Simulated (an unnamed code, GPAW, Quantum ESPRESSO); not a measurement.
# Bilayer T-ZrS2: surface electronic structure, part 7 of 8

Aim: the bands that angle-resolved photoemission would see on bilayer T-ZrS2, and the vacuum level.

unnamed code, Quantum ESPRESSO 7.5 and GPAW 26.7.0; DFT, PBEsol, plane-wave PAW, default files, scalar-relativistic (the session's first sound run).

So far. Step 4 (Layer-resolved bands, DOS and potential): The largest force component on a free atom is 0.082 eV/Å. The relaxation held a dispersion term that this run leaves out, so the two needn't agree; the term doesn't enter the levels.

## Step 10: GPAW with atomic orbitals

This step: DFT, PBEsol, PAW datasets of GPAW, numerical atomic orbitals (LCAO), scalar-relativistic (GPAW 26.7.0).

An atomic-orbital basis pays off in large cells; this run shows what it costs in accuracy.

File run.py:

```python
import json
import numpy as np
from ase import Atoms
from ase.parallel import paropen
from gpaw import GPAW, PW, FermiDirac, Mixer, MixerDif, setup_paths

setup_paths.insert(0, '.')
atoms = Atoms(['S', 'Zr', 'S', 'S', 'Zr', 'S'],
              cell=[[3.629999, -0.0, 0.0], [-1.815, 3.143671, 0.0], [0.0, 0.0, 23.76564]],
              scaled_positions=[[0.333333, 0.666667, 0.677561], [-0.0, 0.0, 0.616846], [0.666667, 0.333333, 0.556129], [0.333333, 0.666667, 0.443871], [0.0, -0.0, 0.383154], [0.666667, 0.333333, 0.322439]],
              pbc=(True, True, True))
params = dict(mode='lcao',
              xc='PBEsol',
              kpts={'size': (12, 12, 1), 'gamma': True},
              occupations=FermiDirac(0.02),
              nbands=-9,
              maxiter=200,
              txt='gs.txt',
              basis='dzp',
              h=0.2,
              mixer=Mixer(0.05, 8, 80))
atoms.calc = calc = GPAW(**params)
atoms.get_potential_energy()
ef = calc.get_fermi_level()
nk, ns = len(calc.get_ibz_k_points()), calc.get_number_of_spins()
out = dict(free=atoms.get_potential_energy(force_consistent=True), ef=ef, nel=calc.get_number_of_electrons(), cell=atoms.cell[:], frac=atoms.get_scaled_positions(wrap=False),
           eig=[[calc.get_eigenvalues(k, s) for k in range(nk)] for s in range(ns)], forces=atoms.get_forces(apply_constraint=False))
out['v'] = calc.get_electrostatic_potential().mean(axis=(0, 1))
out['site_potential'] = calc.get_atomic_electrostatic_potentials()
dos = calc.dos(shift_fermi_level=False)
e = ef + np.arange(-30, 12, 0.05)
out['e'], out['dos'] = e - ef, dos.raw_dos(e, width=0.12)
kpts = [[0.333333, 0.333333, 0.0], [0.316667, 0.316667, 0.0], [0.3, 0.3, 0.0], [0.283333, 0.283333, 0.0], ..., [0.35, 0.3, 0.0]]  # list cut here
bands = calc.fixed_density(kpts=kpts, symmetry='off', txt='bands.txt')
out['band_e'] = [[bands.get_eigenvalues(k, s) for k in range(len(kpts))] for s in range(ns)]
bands.write('bands.gpw', mode='all')
with paropen('out.json', 'w') as f:
    json.dump(out, f, default=lambda a: a.tolist())
```

The run is started by

```sh
gpaw-setup -f PBEsol S > setup.log
gpaw-setup -f PBEsol Zr > setup.log
OMP_NUM_THREADS=1 mpirun -n 8 gpaw python run.py > run.log
```

Numbers of over 12 decimals in the logs are rounded to 6 here.

Output:

```text
__  _  _
 | _ |_)|_||  |
 |__||  | ||/\| - 26.7.0

units:  Angstrom and eV
cores:  8
OpenMP: True

Versions:

Paths:

Git-hashes:

OMP_NUM_THREADS: 1

Environment variables:
  GPAW_CPUPY:          False
  GPAW_DEBUG:          False
  GPAW_MPI_BACKEND:    cgpaw
  GPAW_MPI_OPTIONS:    None
  GPAW_NO_C_EXTENSION: False
  GPAW_NO_GPU_MPI:     False
  GPAW_TRACE:          False
  GPAW_USE_GPUS:       False

Input parameters:
  mode=LCAO(),
  basis={'default': 'dzp'},
  h=0.2,
  kpts=MonkhorstPack(size=(12, 12, 1), gamma=True),
  maxiter=200,
  mixer=Pulay(name='pulay', nmaxold=8, beta=0.05, weight=80, sigma=0.015, g_ss=None),
  nbands=-9,
  occupations=Occupations(name='fermi-dirac', width=0.02, fixmagmom=False),
  xc=XC(name='PBEsol')

         S

       Zr
            S

         S

       Zr
            S

Atoms  # Å, Bohr magnetons
|   | symbol |         x |        y |         z |    initial magnetic moments |
|---|--------|-----------|----------|-----------|-----------------------------|
| 0 |      S | -0.000002 | 2.095782 | 16.102671 | ( 0.0000,  0.0000,  0.0000) |
| 1 |     Zr |  0.000000 | 0.000000 | 14.659740 | ( 0.0000,  0.0000,  0.0000) |
| 2 |      S |  1.815001 | 1.047889 | 13.216762 | ( 0.0000,  0.0000,  0.0000) |
| 3 |      S | -0.000002 | 2.095782 | 10.548878 | ( 0.0000,  0.0000,  0.0000) |
| 4 |     Zr |  0.000000 | 0.000000 |  9.105900 | ( 0.0000,  0.0000,  0.0000) |
| 5 |      S |  1.815001 | 1.047889 |  7.662969 | ( 0.0000,  0.0000,  0.0000) |

Unit cell  # Å
| periodic |         x |         y |         z |   lengths |     angles |
|----------|-----------|-----------|-----------|-----------|------------|
|      yes |  3.629999 | -0.000000 |  0.000000 |  3.629999 |  90.000000 |
|      yes | -1.815000 |  3.143671 |  0.000000 |  3.629999 |  90.000000 |
|      yes |  0.000000 |  0.000000 | 23.765640 | 23.765640 | 120.000010 |

Number of symmetries: 2
Symmetry operations  # r_c * U_cc + t_c -> r_c
|   | kind |            matrix            |
|---|------|------------------------------|
| 0 |  E   |  1, 0, 0,  0, 1, 0,  0, 0, 1 |
| 1 |  i   | -1, 0, 0,  0,-1, 0,  0, 0,-1 |

BZ-sampling:
  Number of BZ points: 144
  Number of IBZ points: 74

  Monkhorst-Pack size: [12, 12, 1]
  Monkhorst-Pack shift: [0.041667, 0.041667, 0.0]

K-points  # in reciprocal-cell coordinates
|     |                                coordinates |     weight |
|-----|--------------------------------------------|------------|
|   0 | ( -0.00000000,  -0.00000000,   0.00000000) | 0.00694444 |
|   1 | ( -0.00000000,   0.08333333,   0.00000000) | 0.01388889 |
|   2 | ( -0.00000000,   0.16666667,   0.00000000) | 0.01388889 |
|   3 | ( -0.00000000,   0.25000000,   0.00000000) | 0.01388889 |
|   4 | ( -0.00000000,   0.33333333,   0.00000000) | 0.01388889 |
|   5 | ( -0.00000000,   0.41666667,   0.00000000) | 0.01388889 |
|   6 | ( -0.00000000,   0.50000000,   0.00000000) | 0.00694444 |
|   7 | (  0.08333333,  -0.41666667,   0.00000000) | 0.01388889 |
|   8 | (  0.08333333,  -0.33333333,   0.00000000) | 0.01388889 |
|   9 | (  0.08333333,  -0.25000000,   0.00000000) | 0.01388889 |
| ... |                                            |            |
|  73 | (  0.50000000,   0.50000000,   0.00000000) | 0.00694444 |

basis functions: 110
Spin-components: 1 (collinear spins)
Bands:           33
Projectors:      32
Spin-degeneracy: 2
Datatype:        <class 'complex'>

  Storage: CPU
  Wave functions: 4_297_920 bytes (537_240 per core)

Parallelization:
  kpt:    8
  domain: 1
  band:   1

Density:
  Valence electrons: 48.0
  Components: 1
  Grid points: [ 16  16 120]
  Charge: 0.0  # |e|

Potential:
  Grid points: [ 16  16 120]

species:
  S:
    name:    Sulfur
    Z:       16.0
    valence: 6
    core:    10
    charge:  0.0  # [|e|]
    compensation charges:
      type: gauss
      rc: 0.24  # [Å]
      lmax: 2
    cutoffs:
      filter: 1.77  # [Å]
      core: 1.66  # [Å]
    projectors
    | kind |    occ | energy [eV] | rcut [Å] |
    |------|--------|-------------|----------|
    |   3s |  2.000 |     -17.192 |    0.974 |
    |   3p |  4.000 |      -6.978 |    0.979 |
    |    s |        |      10.020 |    0.974 |
    |    p |        |      20.234 |    0.979 |
    |    d |        |       0.000 |    0.900 |

    LCAO basis set for S:
      Name: dzp
      File: S.dzp.basis.gz
      Number of radial functions: 5
      Number of spherical harmonics: 13
        l=0, rc=5.5156 Bohr: 3s-sz confined orbital
        l=1, rc=6.9375 Bohr: 3p-sz confined orbital
        l=0, rc=3.0469 Bohr: 3s-dz split-valence wave
        l=1, rc=3.9375 Bohr: 3p-dz split-valence wave
        l=2, rc=6.9375 Bohr: d-type Gaussian polarization
      Number of RI-basis functions 0

  Zr:
    name:    Zirconium
    Z:       40.0
    valence: 12
    core:    28
    charge:  0.0  # [|e|]
    compensation charges:
      type: gauss
      rc: 0.40  # [Å]
      lmax: 2
    cutoffs:
      filter: 2.39  # [Å]
      core: 1.59  # [Å]
    projectors
    | kind |    occ | energy [eV] | rcut [Å] |
    |------|--------|-------------|----------|
    |   4s |  2.000 |     -54.429 |    1.323 |
    |   5s |  2.000 |      -4.463 |    1.323 |
    |   4p |  6.000 |     -32.434 |    1.334 |
    |   5p |  0.000 |      -1.454 |    1.334 |
    |   4d |  2.000 |      -3.613 |    1.244 |
    |    d |        |      23.598 |    1.244 |

    LCAO basis set for Zr:
      Name: dzp
      File: Zr.dzp.basis.gz
      Number of radial functions: 11
      Number of spherical harmonics: 29
        l=0, rc=3.8594 Bohr: 4s-sz confined orbital
        l=0, rc=10.2031 Bohr: 5s-sz confined orbital
        l=1, rc=4.4531 Bohr: 4p-sz confined orbital
        l=1, rc=13.3594 Bohr: 5p-sz confined orbital
        l=2, rc=7.9062 Bohr: 4d-sz confined orbital
        l=0, rc=2.2969 Bohr: 4s-dz split-valence wave
        l=0, rc=6.2344 Bohr: 5s-dz split-valence wave
        l=1, rc=2.7344 Bohr: 4p-dz split-valence wave
        l=1, rc=8.3594 Bohr: 5p-dz split-valence wave
        l=2, rc=4.6250 Bohr: 4d-dz split-valence wave
        l=1, rc=10.2031 Bohr: p-type Gaussian polarization
      Number of RI-basis functions 0

Reference energy: -239036.499080  # eV

eigensolver:
  <gpaw.new.lcao.eigensolver.LCAOEigensolver object at 0x13a716713e00>
density mixing:
  Pulay-Mixer
  Linear mixing parameters: 0.05
  Old densities: 8
  Fourier metric: weight=80, sigma=0.015

occupation numbers:
  Fermi-Dirac:
    width: 0.0200  # eV

FastPoissonSolver using
    Stencil: 8*3+1=25 point O(h^6) finite-difference Laplacian
    FFT axes: [np.int64(0), np.int64(1), np.int64(2)]
[...]
|   | kind |            matrix            |
|---|------|------------------------------|
| 0 |  E   |  1, 0, 0,  0, 1, 0,  0, 0, 1 |
| 1 |  i   | -1, 0, 0,  0,-1, 0,  0, 0,-1 |

BZ-sampling:
  Number of BZ points: 144
  Number of IBZ points: 74

  Monkhorst-Pack size: [12, 12, 1]
  Monkhorst-Pack shift: [0.041667, 0.041667, 0.0]

K-points  # in reciprocal-cell coordinates
|     |                                coordinates |     weight |
|-----|--------------------------------------------|------------|
|   0 | ( -0.00000000,  -0.00000000,   0.00000000) | 0.00694444 |
|   1 | ( -0.00000000,   0.08333333,   0.00000000) | 0.01388889 |
|   2 | ( -0.00000000,   0.16666667,   0.00000000) | 0.01388889 |
|   3 | ( -0.00000000,   0.25000000,   0.00000000) | 0.01388889 |
|   4 | ( -0.00000000,   0.33333333,   0.00000000) | 0.01388889 |
|   5 | ( -0.00000000,   0.41666667,   0.00000000) | 0.01388889 |
|   6 | ( -0.00000000,   0.50000000,   0.00000000) | 0.00694444 |
|   7 | (  0.08333333,  -0.41666667,   0.00000000) | 0.01388889 |
|   8 | (  0.08333333,  -0.33333333,   0.00000000) | 0.01388889 |
|   9 | (  0.08333333,  -0.25000000,   0.00000000) | 0.01388889 |
| ... |                                            |            |
|  73 | (  0.50000000,   0.50000000,   0.00000000) | 0.00694444 |

basis functions: 110
Spin-components: 1 (collinear spins)
Bands:           33
Projectors:      32
Spin-degeneracy: 2
Datatype:        <class 'complex'>

  Storage: CPU
  Wave functions: 4_297_920 bytes (537_240 per core)

Parallelization:
  kpt:    8
  domain: 1
  band:   1

Density:
  Valence electrons: 48.0
  Components: 1
  Grid points: [ 16  16 120]
  Charge: 0.0  # |e|

Potential:
  Grid points: [ 16  16 120]

species:
  S:
    name:    Sulfur
    Z:       16.0
    valence: 6
    core:    10
    charge:  0.0  # [|e|]
    compensation charges:
      type: gauss
      rc: 0.24  # [Å]
      lmax: 2
    cutoffs:
      filter: 1.77  # [Å]
      core: 1.66  # [Å]
    projectors
    | kind |    occ | energy [eV] | rcut [Å] |
    |------|--------|-------------|----------|
    |   3s |  2.000 |     -17.192 |    0.974 |
    |   3p |  4.000 |      -6.978 |    0.979 |
    |    s |        |      10.020 |    0.974 |
    |    p |        |      20.234 |    0.979 |
    |    d |        |       0.000 |    0.900 |

    LCAO basis set for S:
      Name: dzp
      File: S.dzp.basis.gz
      Number of radial functions: 5
      Number of spherical harmonics: 13
        l=0, rc=5.5156 Bohr: 3s-sz confined orbital
        l=1, rc=6.9375 Bohr: 3p-sz confined orbital
        l=0, rc=3.0469 Bohr: 3s-dz split-valence wave
        l=1, rc=3.9375 Bohr: 3p-dz split-valence wave
        l=2, rc=6.9375 Bohr: d-type Gaussian polarization
      Number of RI-basis functions 0

  Zr:
    name:    Zirconium
    Z:       40.0
    valence: 12
    core:    28
    charge:  0.0  # [|e|]
    compensation charges:
      type: gauss
      rc: 0.40  # [Å]
      lmax: 2
    cutoffs:
      filter: 2.39  # [Å]
      core: 1.59  # [Å]
    projectors
    | kind |    occ | energy [eV] | rcut [Å] |
    |------|--------|-------------|----------|
    |   4s |  2.000 |     -54.429 |    1.323 |
    |   5s |  2.000 |      -4.463 |    1.323 |
    |   4p |  6.000 |     -32.434 |    1.334 |
    |   5p |  0.000 |      -1.454 |    1.334 |
    |   4d |  2.000 |      -3.613 |    1.244 |
    |    d |        |      23.598 |    1.244 |

    LCAO basis set for Zr:
      Name: dzp
      File: Zr.dzp.basis.gz
      Number of radial functions: 11
      Number of spherical harmonics: 29
        l=0, rc=3.8594 Bohr: 4s-sz confined orbital
        l=0, rc=10.2031 Bohr: 5s-sz confined orbital
        l=1, rc=4.4531 Bohr: 4p-sz confined orbital
        l=1, rc=13.3594 Bohr: 5p-sz confined orbital
        l=2, rc=7.9062 Bohr: 4d-sz confined orbital
        l=0, rc=2.2969 Bohr: 4s-dz split-valence wave
        l=0, rc=6.2344 Bohr: 5s-dz split-valence wave
        l=1, rc=2.7344 Bohr: 4p-dz split-valence wave
        l=1, rc=8.3594 Bohr: 5p-dz split-valence wave
        l=2, rc=4.6250 Bohr: 4d-dz split-valence wave
        l=1, rc=10.2031 Bohr: p-type Gaussian polarization
      Number of RI-basis functions 0

Reference energy: -239036.499080  # eV

eigensolver:
  <gpaw.new.lcao.eigensolver.LCAOEigensolver object at 0x13a716a31be0>
density mixing:
  Pulay-Mixer
  Linear mixing parameters: 0.05
  Old densities: 8
  Fourier metric: weight=80, sigma=0.015

occupation numbers:
  Fermi-Dirac:
    width: 0.0200  # eV

FastPoissonSolver using
    Stencil: 8*3+1=25 point O(h^6) finite-difference Laplacian
    FFT axes: [np.int64(0), np.int64(1), np.int64(2)]
    FST axes: []

xc functional:
  name: PBEsol with 2 nearest neighbor stencil
interpolation: tri-quintic # 5. degree polynomial

convergence criteria:
- Maximum [total energy] change in last 3 cyles: 0.0005 eV / valence electron
- Maximum integral of absolute [dens]ity change: 0.0001 electrons / valence electron
- Maximum integral of absolute [eigenst]ate change: 4e-08 eV^2 / valence electron
maximum number of iterations: 200

SCF iterations
|iter     |      energy | eigst |  dens |
|---------|-------------|-------|-------|
|iter:   1|  -41.696595 |      c|       |
|iter:   2|  -41.553443 |      c| -1.21 |
|iter:   3|  -41.101462 |      c| -1.25 |
|iter:   4|  -41.124677 |      c| -1.52 |
|iter:   5|  -41.055634 |      c| -1.61 |
|iter:   6|  -41.111633 |      c| -1.81 |
|iter:   7|  -41.074369 |      c| -1.73 |
|iter:   8|  -41.054660 |      c| -2.07 |
|iter:   9|  -41.052299c|      c| -2.51 |
|iter:  10|  -41.051208c|      c| -2.68 |
|iter:  11|  -41.051224c|      c| -3.66 |
|iter:  12|  -41.051200c|      c| -3.54 |
|iter:  13|  -41.051199c|      c| -4.16c|

Converged in 13 steps
Energy contributions relative to reference atoms: (reference = -239036.499080)

Energy contributions:
  Kinetic:          55.403516
  Coulomb:         -58.744852
  Zero:              0.241455
  External:          0.000000
  Xc:              -37.951318
  Entropy:          -0.000000
  Spinorbit:         0.000000
  ----------------------------
  Free energy:     -41.051199
  Extrapolated:    -41.051199

dipole moment: (-13.243102, -22.937729, -0.000000)  # |e|*Ang

Fermi level: -0.222
Eigenvalues  # (at kpt = [-0.000, -0.000, 0.000])
| band index |      eig [eV] | occ [0-2] |
|------------|---------------|-----------|
|          0 |       -49.486 |     2.000 |
|        ... |               |           |
|         16 |        -3.522 |     2.000 |
|         17 |        -3.521 |     2.000 |
|         18 |        -2.078 |     2.000 |
|         19 |        -0.891 |     2.000 |
|         20 |        -0.757 |     2.000 |
|         21 |        -0.756 |     2.000 |
|         22 |        -0.633 |     2.000 |
|         23 |        -0.632 |     2.000 |
|         24 |         0.806 |     0.000 |
|         25 |         0.807 |     0.000 |
|         26 |         0.846 |     0.000 |
|         27 |         0.847 |     0.000 |
|         28 |         1.787 |     0.000 |
|         29 |         1.987 |     0.000 |
|         30 |         4.452 |     0.000 |
|         31 |         4.454 |     0.000 |
|         32 |         4.800 |     0.000 |

Gap: 0.864 eV
Transition (v -> c):
  (s=0, k=0, n=23, [-0.00, -0.00, 0.00]) -> (s=0, k=73, n=24, [0.50, 0.50, 0.00])
Direct/indirect transitions are different
Direct gap: 1.438 eV
Transition at: (s=0, k=0, n=23, [-0.00, -0.00, 0.00])

Forces  # eV/Ang
|        x |        y |        z |
|----------|----------|----------|
|  0.00034 | -0.00017 |  0.35146 |  # S    0
|  0.00001 | -0.00000 |  0.06915 |  # Zr   1
| -0.00033 |  0.00017 | -0.30516 |  # S    2
|  0.00033 | -0.00017 |  0.30516 |  # S    3
| -0.00001 |  0.00000 | -0.06915 |  # Zr   4
| -0.00034 |  0.00017 | -0.35146 |  # S    5

```

Numbers from this step:

```yaml
free_energy: -41.05 eV
fermi_energy: -0.2224 eV
gap_on_the_k_mesh: 0.8639 eV
ionisation_potential_upper_face: 6.353 eV
upper_vacuum_level_less_the_lowest_empty_level_kohn_sham_affinity: 5.489 eV
ionisation_potential_lower_face: 6.353 eV
```

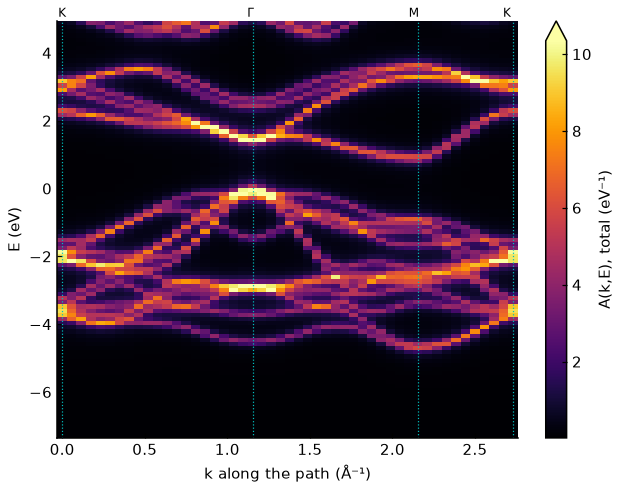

A(k,E), total over k along the path and E. Zero: valence-band maximum.

Peaks of A(k,E) at the labelled points: for each region the eleven nearest the zero at most, each over 6 % of that point's highest, and the highest may be left out; weight and spread sum the levels within three half widths or 0.3 eV, so near peaks share levels. Peaks of the spectral function, the first 40 of 87 rows:

| point | weight on | E (eV) | A (1/eV) | weight near the peak | rms spread of levels (eV) |
| --- | --- | --- | --- | --- | --- |
| K | total | -3.75 | 9.663 | 5 | 0.109 |
| K | total | -3.53 | 11.52 | 6 | 0.177 |
| K | total | -3.25 | 5.013 | 3 | 0.132 |
| K | total | -2.09 | 10.81 | 5 | 0.099 |
| K | total | -1.89 | 10.41 | 5 | 0.099 |
| K | total | -1.53 | 4.658 | 1 | 0 |
| K | total | 2.27 | 6.235 | 2 | 0.045 |
| K | total | 2.95 | 8.974 | 4 | 0.11 |
| K | total | 3.15 | 8.922 | 4 | 0.11 |
| K | top | -3.73 | 1.657 | 1.394 | 0.093 |
| K | top | -3.53 | 4.316 | 1.713 | 0.156 |
| K | top | -3.25 | 1.636 | 1.241 | 0.123 |
| K | top | -2.09 | 3.764 | 1.64 | 0.098 |
| K | top | -1.89 | 3.154 | 1.64 | 0.098 |
| K | top | -1.53 | 1.104 | 0.223 | 0 |
| K | top | 2.27 | 2.393 | 0.767 | 0.045 |
| K | top | 2.95 | 3.483 | 1.555 | 0.11 |
| K | top | 3.15 | 3.469 | 1.555 | 0.11 |
| K | middle | -3.75 | 6.353 | 2.213 | 0.088 |
| K | middle | -3.61 | 3.889 | 2.213 | 0.088 |
| K | middle | -3.23 | 1.749 | 0.517 | 0.129 |
| K | middle | -2.09 | 3.284 | 1.721 | 0.097 |
| K | middle | -1.89 | 4.1 | 1.721 | 0.097 |
| K | middle | -1.53 | 2.45 | 0.553 | 0 |
| K | middle | 2.25 | 1.454 | 0.466 | 0.045 |
| K | middle | 2.95 | 2.007 | 0.891 | 0.11 |
| K | middle | 3.15 | 1.984 | 0.891 | 0.11 |
| Γ | total | -4.51 | 4.068 | 1 | 0 |
| Γ | total | -3.69 | 4.158 | 1 | 0 |
| Γ | total | -2.91 | 15.03 | 4 | 0.02 |
| Γ | total | -1.45 | 4.108 | 1 | 0 |
| Γ | total | -0.11 | 11.45 | 5 | 0.096 |
| Γ | total | -0.01 | 10.92 | 5 | 0.096 |
| Γ | total | 1.45 | 14.97 | 4 | 0.02 |
| Γ | total | 2.43 | 4.661 | 2 | 0.1 |
| Γ | total | 2.61 | 4.632 | 2 | 0.1 |
| Γ | top | -4.51 | 1.237 | 0.303 | 0 |
| Γ | top | -3.69 | 1.599 | 0.388 | 0 |
| Γ | top | -2.91 | 5.056 | 1.346 | 0.02 |
| Γ | top | -1.45 | 1.349 | 0.329 | 0 |

The planar mean, electrostatic potential oscillates, so the rows of the table below give means over windows of 2.5 Å about each position, cut where the curve ends. Its maxima inside the range that stand out by 2 % of the span (Å: eV): 8.3: -5.88, 9.9: -5.88, 11.9: 5.23, 13.9: -5.88, 15.4: -5.88. Its minima: 7.7: -13.3, 9.1: -17.1, 10.5: -13.4, 13.3: -13.4, 14.7: -17.1, 16.0: -13.3.

From the valence-band maximum. Table of planar mean, electrostatic potential by z; means over each step:

| z (Å) | planar mean, electrostatic potential (eV) |
| --- | --- |
| 0.0 | 6.35 |
| 2.5 | 6.35 |
| 5.0 | 6.31 |
| 7.5 | -4.11 |
| 10.0 | -9.78 |
| 12.5 | -1.58 |
| 15.0 | -10.7 |
| 17.5 | 3.57 |
| 20.0 | 6.35 |
| 22.5 | 6.35 |

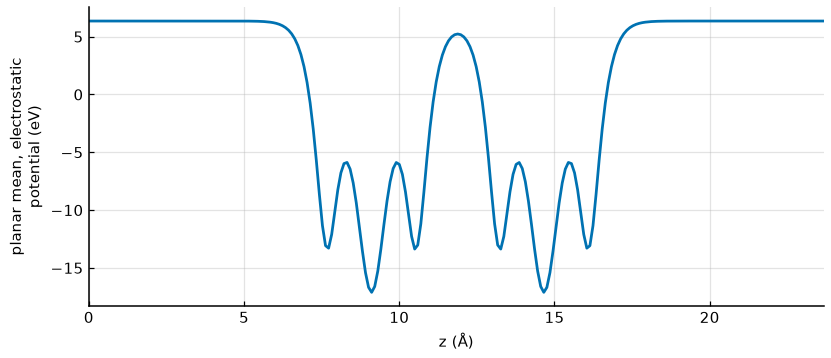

Planar mean, electrostatic potential, plotted against z.

(Part 7 of 8 ends here.)

[Logs are printed without paths, hosts, clocks, repeated set-up lines and the standing remarks that a program may print on its own settings, such as how far it seeks lower states.]

[Hosts, paths, dates, database ids (printed as entryN), source tags and the programs' standing remarks are cut or masked in the printed files.]

[Maps of the electrostatic potential energy from the unnamed code leave out the sawtooth potential of an applied field or a dipole correction, so their vacuum need not be flat; work functions include it.]
